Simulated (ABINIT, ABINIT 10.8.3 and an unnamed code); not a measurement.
## HgS (Cinnabar): Bethe-Salpeter spectra with ABINIT

Aim: follow the lowest exciton of HgS (Cinnabar) as the mesh is refined.

Program: ABINIT 10.8.3 and the unnamed code. Level of theory: PBE and many-body steps on it, plane waves. Results are calculated unless marked as measured.

## Step 1: Set-up

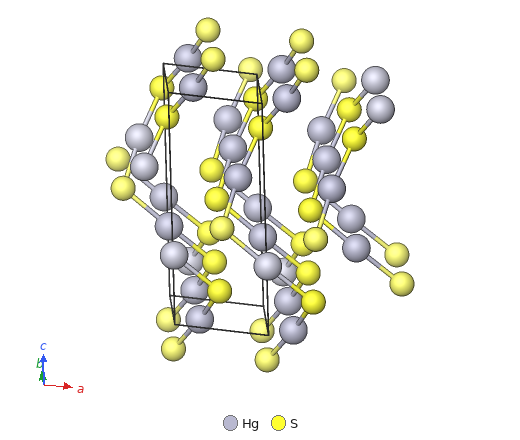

The starting structure, seen slightly off an axis (mercury light grey, sulfur yellow). 2×2×1 cells are drawn. Some periodic images of atoms are drawn too.

The cell and positions come from the Crystallography Open Database and are kept as given unless a step says otherwise. Spin-orbit coupling is left out unless a step names it.

## Step 2: Empty states on the mesh, 3×3×2 mesh, 243 bands

This step: ABINIT 10.8.3; DFT, PBE, plane waves, norm-conserving pseudopotentials.

The sums over transitions need many empty states on a uniform mesh; this step solves for them.

run.abi reads:

```
acell 3*1.0 Angstrom
rprim 
  4.145000000008 -0.000000000002 0.000000000000
  -2.072500000002 3.589675298694 0.000000000000
  0.000000000000 0.000000000000 9.496000000000
ntypat 2
znucl 80 16
natom 6
typat 1 1 1 2 2 2
xred 
  0.719800000000 0.000000000000 0.666666666667
  0.000000000000 0.719800000000 0.333333333333
  0.280200000000 0.280200000000 -0.000000000000
  0.488900000000 0.000000000000 0.166666666667
  0.000000000000 0.488900000000 0.833333333333
  0.511100000000 0.511100000000 0.500000000000
pp_dirpath "pseudos"
pseudos "Hg.upf, S.upf"
ecut 29
ngkpt 3 3 2
nshiftk 1
shiftk 0 0 0
kptopt 1
chksymbreak 0
irdden 1
istwfk *1
nband 243
prtvol 0
optdriver 6
gwr_task "HDIAGO"
paral_kgb 0
occopt 1
indata_prefix "in"
outdata_prefix "out"
tmpdata_prefix "tmp"
```

The run is started by

```sh
> OMP_NUM_THREADS=1 mpirun -n 16 abinit run.abi > log
```

The log of the run:

```text
.Version 10.8.3 of ABINIT. v10.8.2 released Aug 2026.

 Symmetries : space group P3_2 2 1 (#154); Bravais hP (primitive hexag.)
[... echo of the input left out ...]
== DATASET  1 ==================================================================
-   mpi_nproc: 16, omp_nthreads: 1 (-1 if OMP is not activated)

--- !DatasetInfo
iteration_state: {dtset: 1, }
dimensions: {natom: 6, nkpt: 6, mband: 243, nsppol: 1, nspinor: 1, nspden: 1, mpw: 7195, }
cutoff_energies: {ecut:  29.0, pawecutdg:  -1.0, }
[...]
Direct band gap semiconductor
 Fundamental gap:     1.441 (eV)
   VBM:     5.528 (eV) at k: [ 0.0000E+00,  0.0000E+00,  0.0000E+00]
   CBM:     6.969 (eV) at k: [ 0.0000E+00,  0.0000E+00,  0.0000E+00]
 Direct gap:         1.441 (eV) at k: [ 0.0000E+00,  0.0000E+00,  0.0000E+00]

== END DATASET(S) ==============================================================
================================================================================

 -outvars: echo values of variables after computation  --------
           etotal      0.0000000000E+00
            nband         243
             nkpt           6
          spgroup         154
 [... the other variables as echoed above ...]

 Calculation completed.
```

Wall time 2.2 min (16 MPI ranks of AMD EPYC 7R43, shared host); peak memory 31 GiB; 35 min of CPU time.

This step gave:

| Quantity | Value |
| --- | --- |
| gap | 1.441 eV |
| k of the valence top | 0, 0, 0 |
| k of the conduction bottom | 0, 0, 0 |
| least direct gap | 1.441 eV |
| k points computed | 6 |
| lowest point of the top converged band, above the valence top | 64.4087 eV |

On this mesh the gap is 1.441 eV.

The density comes from a self-consistent run that is not shown.

## Step 3: Screening, 3×3×2 mesh, 235 bands, screening to 119.7 eV

The RPA dielectric matrix is built and inverted for each q.

This step: RPA screening on PBE, plane waves, norm-conserving pseudopotentials.

Changes to run.abi since step 2:

```diff
@@ -24,10 +24,11 @@
 chksymbreak 0
-irdden 1
 istwfk *1
-nband 243
-prtvol 0
-optdriver 6
-gwr_task "HDIAGO"
-paral_kgb 0
 occopt 1
+irdwfk 1
+optdriver 3
+nband 235
+ecuteps 4.4
+inclvkb 2
+awtr 1
+symchi 1
 indata_prefix "in"
```

The log of the run:

```text
.Version 10.8.3 of ABINIT. v10.8.2 released Aug 2026.

 Symmetries : space group P3_2 2 1 (#154); Bravais hP (primitive hexag.)
[... echo of the input left out ...]
== DATASET  1 ==================================================================
-   mpi_nproc: 16, omp_nthreads: 1 (-1 if OMP is not activated)

--- !DatasetInfo
iteration_state: {dtset: 1, }
dimensions: {natom: 6, nkpt: 6, mband: 235, nsppol: 1, nspinor: 1, nspden: 1, mpw: 7195, }
cutoff_energies: {ecut:  29.0, pawecutdg:  -1.0, }
[...]
--------------------------------------------------------------------------------
[... chi0 elements left out ...]
 For q-point:  0.000010 0.000020 0.000030
  dielectric constant =   8.5264
  dielectric constant without local fields =   9.9040

  Average fulfillment of the sum rule on Im[epsilon] for q-point    1 :     73.65  [%]
[... wings left out ...]
  q-point number  2        q = ( 0.333333, 0.000000, 0.000000) [r.l.u.]
--------------------------------------------------------------------------------
[... chi0 elements left out ...]
  Average fulfillment of the sum rule on Im[epsilon] for q-point    2 :     75.01  [%]

 [... 4 further q-points ...]
```

It took 88 s on 16 MPI ranks; peak memory 6.6 GiB.

Numbers from this step:

```yaml
eps_infinity_with_local_fields_on_this_mesh_along_the_program_s_q_direction: 8.526
the_same_without_local_fields: 9.904
plasma_frequency: 27.59 eV
plane_waves_in_the_screening_matrix: 425
```

Local fields lower ε∞ by 14 %. On a Γ-centred mesh this coarse the value itself is usually too large, while a short band sum pulls it down.

## Step 4: Self-energy, 3×3×2 mesh, 235 bands, screening to 119.7 eV

The self-energy is evaluated for the states that the input lists, and the levels follow from it, in one-shot runs by the linearised quasiparticle equation.

This step: G0W0 on PBE, plane waves, norm-conserving pseudopotentials.

Changes to run.abi since step 3:

```diff
@@ -27,8 +27,15 @@
 irdwfk 1
-optdriver 3
+optdriver 4
 nband 235
+gwcalctyp 0
+ecutsigx 29
+symsigma 1
+nkptgw 1
+kptgw 
+  0.0000000000 0.0000000000 0.0000000000
+bdgw 
+  38 42
 ecuteps 4.4
-inclvkb 2
-awtr 1
-symchi 1
+irdscr 1
+ppmodel 1
 indata_prefix "in"
```

The log of the run:

```text
.Version 10.8.3 of ABINIT. v10.8.2 released Aug 2026.

 Symmetries : space group P3_2 2 1 (#154); Bravais hP (primitive hexag.)
[... echo of the input left out ...]
== DATASET  1 ==================================================================
-   mpi_nproc: 16, omp_nthreads: 1 (-1 if OMP is not activated)

--- !DatasetInfo
iteration_state: {dtset: 1, }
dimensions: {natom: 6, nkpt: 6, mband: 235, nsppol: 1, nspinor: 1, nspden: 1, mpw: 7195, }
cutoff_energies: {ecut:  29.0, pawecutdg:  -1.0, }
[...]
40   6.969 -14.971 -11.802  -2.465   0.806  -0.240 -14.403   0.568   7.537
       41   8.914 -11.785  -7.668  -3.553   0.818  -0.222 -11.323   0.462   9.376
       42   8.914 -11.785  -7.668  -3.553   0.818  -0.222 -11.323   0.462   9.376

== END DATASET(S) ==============================================================
================================================================================

 -outvars: echo values of variables after computation  --------
           etotal      0.0000000000E+00
            nband         235
             nkpt           6
          spgroup         154
 [... the other variables as echoed above ...]

 Calculation completed.
```

Run time: 12 s. Hardware: 16 MPI ranks; peak memory 3.9 GiB.

Numbers from this step:

* G0W0 gap on the points computed: 2.302 eV
* starting gap on the mesh: 1.441 eV
* k of the valence top: 0, 0, 0
* k of the conduction bottom: 0, 0, 0
* least direct G0W0 gap on the computed points: 2.302 eV

The gap on the mesh goes from 1.44 eV to 2.30 eV, a correction of +0.86 eV.

The gap opens by 0.861 eV; the next steps shift the empty bands rigidly by 0.861 eV.

## Step 5: Excitons

Light makes an electron and a hole together. The Bethe-Salpeter equation adds their screened attraction and their exchange, in a window of bands around the gap.

This step: Bethe-Salpeter equation on PBE with a scissors shift, plane waves, norm-conserving pseudopotentials.

Changes to run.abi since step 4:

```diff
@@ -27,15 +27,17 @@
 irdwfk 1
-optdriver 4
-nband 235
-gwcalctyp 0
-ecutsigx 29
-symsigma 1
-nkptgw 1
-kptgw 
-  0.0000000000 0.0000000000 0.0000000000
-bdgw 
-  38 42
-ecuteps 4.4
+optdriver 99
+bs_calctype 1
+mbpt_sciss 0.861 eV
+bs_loband 31
+nband 46
+bs_exchange_term 1
+bs_coulomb_term 11
+bs_coupling 0
+bs_algorithm 1
+bs_freq_mesh 0 8 0.05 eV
+zcut 0.15 eV
+ecuteps 4
+ecutwfn 14.5
+inclvkb 2
 irdscr 1
-ppmodel 1
 indata_prefix "in"
```

The log of the run:

```text
.Version 10.8.3 of ABINIT. v10.8.2 released Aug 2026.

 Symmetries : space group P3_2 2 1 (#154); Bravais hP (primitive hexag.)
[... echo of the input left out ...]
== DATASET  1 ==================================================================
-   mpi_nproc: 16, omp_nthreads: 1 (-1 if OMP is not activated)

--- !DatasetInfo
iteration_state: {dtset: 1, }
dimensions: {natom: 6, nkpt: 6, mband: 46, nsppol: 1, nspinor: 1, nspden: 1, mpw: 2551, }
cutoff_energies: {ecut:  14.5, pawecutdg:  -1.0, }
electrons: {nelect:   7.80000000E+01, charge:   0.00000000E+00, occopt:   1.00000000E+00, tsmear:   1.00000000E-02, }

 Exciton: Calculation of dielectric properties by solving the Bethe-Salpeter equation
 in frequency domain and reciprocal space on a transitions basis set.
 Based on a program developed by L. Reining, V. Olevano, F. Sottile,
 S. Albrecht, and G. Onida. Incorporated in ABINIT by M. Giantomassi.

.Using double precision arithmetic ; gwpc =  8

[... cell and pseudopotentials left out ...]
--------------------------------------------------------------------------------

 ==== K-mesh for the wavefunctions ====
 Number of points in the irreducible wedge :     6
[... list of points left out ...]
 Together with  6 symmetry operations and time-reversal symmetry
 yields    18 points in the full Brillouin Zone.

 ==== Q-mesh for the screening function ====
 Number of points in the irreducible wedge :     6
[... list of points left out ...]
 Together with  6 symmetry operations and time-reversal symmetry
 yields    18 points in the full Brillouin Zone.

 vcoul_init : cutoff-mode = AUXILIARY_FUNCTION
 q-points for optical limit:   1
     1)      0.000010    0.000020    0.000030
 setmesh: FFT mesh size selected  =    18x   18x   48
          total number of points  =        15552

 ==== Fundamental parameters for the solution of the Bethe-Salpeter equation: ====
 Algorithm: Direct diagonalization.
 Dimension of the v, W matrices,  npweps  = 389
 Cutoff for the wavefunctions,    npwwfn  = 2551
 Number of k-points in the IBZ,   nkibz   = 6
 Highest empty band included,     nband   = 46
 === Spin UP ===
 Number of resonant transitions          1134
 Lowest occupied state                   31
 Highest occupied state                  39
 Lowest unoccupied state                 40
 Highest unoccupied state                46
 Minimum frequency [eV]           Emin    =   0.00
 Maximum frequency [eV]           Emax    =   8.00
 Frequency step [eV]              dE      =   0.05
 Lorentzian broadening [eV]       eta     =   0.15
 RPA L0 with KS energies and KS wavefunctions
 Scissors operator energy [eV] =          0.86
 Local fields effects (v term) included
 Excitonic effects (W term) included
 Full W_GG' included
 W is read from an external SCR file
 Resonant-only calculation (Hermitian case)

 Calculating epsilon_Macro(q-->0,w), along the following directions:
 q = (  1.079628  0.000000  0.000000) [r.l.u.]
 q = (  0.000000  1.079628  0.000000) [r.l.u.]
 q = (  0.000000  0.000000  2.856010) [r.l.u.]
 q = (  1.246647 -0.623324  0.000000) [r.l.u.]
 q = ( -0.000000  1.079628  0.000000) [r.l.u.]
 q = (  0.000000  0.000000  2.856010) [r.l.u.]
 Number of electrons calculated from density =   77.9269; Expected =   78.0000
 average of density, n =  0.081728
 r_s =    1.4295
 omega_plasma =   27.5766 [eV]

. Writing resonant excitonic Hamiltonian on file out_BSR; file size=   0.01 [Gb].
 Direct diagonalization of the resonant excitonic Hamiltonian, Matrix size= 1134
. Using LAPACK sequential version.
 Excitonic eigenvalues in eV up to n=   32
   2.05005   2.06524   2.36472   2.95891   2.97480   2.97726   2.98281   3.03922
   3.03934   3.29342   3.30160   3.31674   3.31962   3.32985   3.34007   3.34292
   3.34701   3.35334   3.36129   3.37750   3.38147   3.42652   3.47809   3.49602
   3.54087   3.56660   3.56764   3.58144   3.58490   3.58580   3.63423   3.63927

 First excitonic eigenvalue=    2.05 [eV]
 Last  excitonic eigenvalue=   14.92 [eV]

 GW  direct gap       2.30  0.00 [eV]
 EXC direct gap       2.05  0.00 [eV]
 EXC binding energy   0.25  0.00 [eV]

 Excitonic eigenvalues up to the GW energy gap [eV]
  1 (  2.05  0.00)
  2 (  2.07  0.00)

 Macroscopic dielectric function:
 omega [eV] <KS_RPA_nlf>  <GW_RPA_nlf>  <BSE>
   0.0000   8.7749   0.0000   7.3809   0.0000   7.9442   0.0000
   0.0500   8.7763   0.0084   7.3816   0.0043   7.9452   0.0059
   0.1000   8.7805   0.0169   7.3837   0.0086   7.9482   0.0118
   0.1500   8.7875   0.0254   7.3873   0.0129   7.9531   0.0178
   0.2000   8.7973   0.0340   7.3923   0.0173   7.9600   0.0238
   0.2500   8.8100   0.0427   7.3987   0.0216   7.9688   0.0299
   0.3000   8.8255   0.0516   7.4066   0.0260   7.9797   0.0360
   0.3500   8.8440   0.0606   7.4160   0.0305   7.9927   0.0422
   0.4000   8.8655   0.0698   7.4268   0.0350   8.0077   0.0485
   0.4500   8.8901   0.0792   7.4392   0.0395   8.0248   0.0549

 Writing KS-RPA macroscopic dielectric function without local fields to file: out_RPA_NLF_MDF
 Writing GW-RPA macroscopic dielectric function without local fields to file: out_GW_NLF_MDF
 Writing EXC Macroscopic dielectric function to file: out_EXC_MDF

== END DATASET(S) ==============================================================
================================================================================

 -outvars: echo values of variables after computation  --------
           etotal      0.0000000000E+00
            nband          46
             nkpt           6
          spgroup         154
 [... the other variables as echoed above ...]

 Calculation completed.
```

Run time: 27 s. Hardware: 16 MPI ranks; peak memory 2.1 GiB.

This step gave:

| Item | Value |
| --- | --- |
| direct gap of the transition levels | 2.302 eV |
| transitions in the window | 1134 |
| first strong exciton (over a fiftieth of the strongest listed) | 2.050 eV |
| lowest state | 2.050 eV |
| binding of the lowest state below the direct gap | 0.2519 eV |
| Coulomb term of one mesh cell | 0.3514 eV |

The binding is 0.72 times the screened Coulomb term of one mesh cell (0.35 eV), so it is not shown settled.

The lowest state lies at 2.050 eV, 0.252 eV under the direct gap.

Lines within 3 meV are set at the lowest of them, and the highest group, which the list may cut short, is left out; lines within 3 meV are set at the lowest of them, and the highest group, which the list may cut short, is left out. Exciton lines, with heights relative to the strongest:

```tsv
position (eV)	lines merged	oscillator strength, relative
2.050	1	17
2.065	1	17
2.365	1	35
2.959	1	2.2
2.975	2	45
2.983	1	4.4
3.039	2	100
3.293	1	69
3.302	1	38
3.317	2	58
```

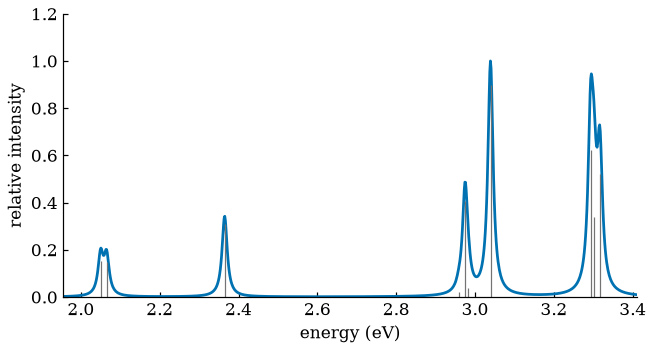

The exciton spectrum, broadened with Lorentzians of width 0.016 eV; bars mark the lines.

The ε₂ has structure finer than the step of the table below, so its rows give means over 0.5 eV, whole bins alone (the curve runs from 0 to 7.95 eV). Peaks (eV: height): BSE 4.15: 19.1; no electron-hole interaction 4.70: 18.7, 6.80: 8.84; Kohn-Sham, no shift 3.85: 18.7, 5.90: 8.84.

Mean over the three Cartesian directions of q; broadening 0.15 eV; transition window only. Limits: finite bands, cutoff and mesh; no spin-orbit coupling; coarse k mesh; exciton not shown settled in the k mesh. ε₂ against photon energy; means over each step:

```tsv
photon energy (eV)	BSE	no electron-hole interaction	Kohn-Sham, no shift
0.5	0.0620	0.0445	0.0903
1.0	0.140	0.0972	0.226
1.5	0.278	0.173	0.573
2.0	0.755	0.336	1.07
2.5	1.27	0.722	4.15
3.0	4.34	1.49	11.2
3.5	13.7	6.05	16.5
4.0	17.7	12.9	17.3
4.5	16.2	17.5	10.2
5.0	8.99	15.7	6.86
5.5	5.43	8.93	7.41
6.0	5.22	6.89	7.72
6.5	6.03	7.50	4.64
7.0	5.07	7.06	3.52
7.5	3.50	3.98	2.68
```

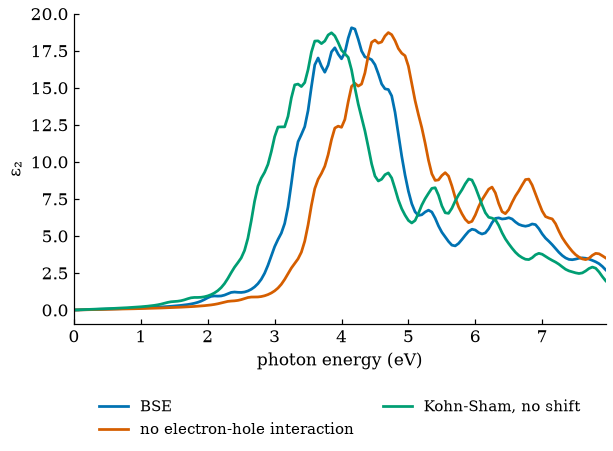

ε₂ against photon energy.

## Step 6: Triplet (no exchange term)

Changes to run.abi since step 5:

```diff
@@ -30,5 +30,5 @@
 mbpt_sciss 0.861 eV
-bs_loband 31
-nband 46
-bs_exchange_term 1
+bs_loband 33
+nband 43
+bs_exchange_term 0
 bs_coulomb_term 11
@@ -36,3 +36,3 @@
 bs_algorithm 1
-bs_freq_mesh 0 8 0.05 eV
+bs_freq_mesh 0 6 0.05 eV
 zcut 0.15 eV
```

The log of the run:

```text
.Version 10.8.3 of ABINIT. v10.8.2 released Aug 2026.

 Symmetries : space group P3_2 2 1 (#154); Bravais hP (primitive hexag.)
[... echo of the input left out ...]
== DATASET  1 ==================================================================
-   mpi_nproc: 16, omp_nthreads: 1 (-1 if OMP is not activated)

--- !DatasetInfo
iteration_state: {dtset: 1, }
dimensions: {natom: 6, nkpt: 6, mband: 43, nsppol: 1, nspinor: 1, nspden: 1, mpw: 2551, }
cutoff_energies: {ecut:  14.5, pawecutdg:  -1.0, }
electrons: {nelect:   7.80000000E+01, charge:   0.00000000E+00, occopt:   1.00000000E+00, tsmear:   1.00000000E-02, }

 Exciton: Calculation of dielectric properties by solving the Bethe-Salpeter equation
 in frequency domain and reciprocal space on a transitions basis set.
 Based on a program developed by L. Reining, V. Olevano, F. Sottile,
 S. Albrecht, and G. Onida. Incorporated in ABINIT by M. Giantomassi.

.Using double precision arithmetic ; gwpc =  8

[... cell and pseudopotentials left out ...]
--------------------------------------------------------------------------------

 ==== K-mesh for the wavefunctions ====
 Number of points in the irreducible wedge :     6
[... list of points left out ...]
 Together with  6 symmetry operations and time-reversal symmetry
 yields    18 points in the full Brillouin Zone.

 ==== Q-mesh for the screening function ====
 Number of points in the irreducible wedge :     6
[... list of points left out ...]
 Together with  6 symmetry operations and time-reversal symmetry
 yields    18 points in the full Brillouin Zone.

 vcoul_init : cutoff-mode = AUXILIARY_FUNCTION
 q-points for optical limit:   1
     1)      0.000010    0.000020    0.000030
 setmesh: FFT mesh size selected  =    18x   18x   48
[...]
q = (  0.000000  0.000000  2.856010) [r.l.u.]
 Number of electrons calculated from density =   77.9269; Expected =   78.0000
 average of density, n =  0.081728
 r_s =    1.4295
 omega_plasma =   27.5766 [eV]

. Writing resonant excitonic Hamiltonian on file out_BSR; file size=   0.00 [Gb].
 Direct diagonalization of the resonant excitonic Hamiltonian, Matrix size= 504
. Using LAPACK sequential version.
 Excitonic eigenvalues in eV up to n=   32
   2.00234   2.01756   2.32410   2.91955   2.93012   2.93423   2.93916   3.00151
   3.00278   3.23232   3.23535   3.25720   3.29442   3.30350   3.30781   3.31799
   3.33458   3.33643   3.34554   3.36491   3.37390   3.38429   3.39910   3.42157
   3.49359   3.52823   3.52994   3.56076   3.57129   3.57595   3.60223   3.61293

 First excitonic eigenvalue=    2.00 [eV]
 Last  excitonic eigenvalue=   10.11 [eV]

 GW  direct gap       2.30  0.00 [eV]
 EXC direct gap       2.00  0.00 [eV]
 EXC binding energy   0.30  0.00 [eV]

 Excitonic eigenvalues up to the GW energy gap [eV]
  1 (  2.00  0.00)
  2 (  2.02  0.00)

 Macroscopic dielectric function:
 omega [eV] <KS_RPA_nlf>  <GW_RPA_nlf>  <BSE>
   0.0000   7.9357   0.0000   6.6348   0.0000   7.6640   0.0000
   0.0500   7.9370   0.0082   6.6354   0.0041   7.6651   0.0067
   0.1000   7.9411   0.0164   6.6375   0.0082   7.6684   0.0135
[...]
0.4000   8.0233   0.0676   6.6787   0.0334   7.7361   0.0552
   0.4500   8.0471   0.0767   6.6905   0.0378   7.7555   0.0625

 Writing KS-RPA macroscopic dielectric function without local fields to file: out_RPA_NLF_MDF
 Writing GW-RPA macroscopic dielectric function without local fields to file: out_GW_NLF_MDF
 Writing EXC Macroscopic dielectric function to file: out_EXC_MDF

== END DATASET(S) ==============================================================
================================================================================

 -outvars: echo values of variables after computation  --------
           etotal      0.0000000000E+00
            nband          43
             nkpt           6
          spgroup         154
 [... the other variables as echoed above ...]

 Calculation completed.
```

Run time: 14 s. Hardware: 16 MPI ranks; peak memory 1.9 GiB.

The lowest triplet lies at 2.002 eV; without spin-orbit coupling triplets are dark, so no spectrum is read.

(Part 1 of 3 ends here.)

[Paths, hosts, dates, memory and timing lines, banners, echoed tables and standing remarks are left out of the program output.]

[Logs are printed without paths, hosts, clocks, repeated set-up lines and the standing remarks that a program may print on its own settings, such as how far it seeks lower states.]

[Runs of the session that timed out or met a known fault of the program may be left out.]

[Hosts, paths, dates, database ids (printed as entryN), source tags and the programs' standing remarks are cut or masked in the printed files.]

[G0W0 gaps are taken among the corrected bands and points alone; a level outside them can change the order at an edge.]

[Where the unnamed code stands beside ABINIT at settings called matched, ABINIT's density can come from a denser mesh and the files from another edition; pairs whose starting gaps differed by over 0.03 eV were left out, so agreement reads better than it is.]
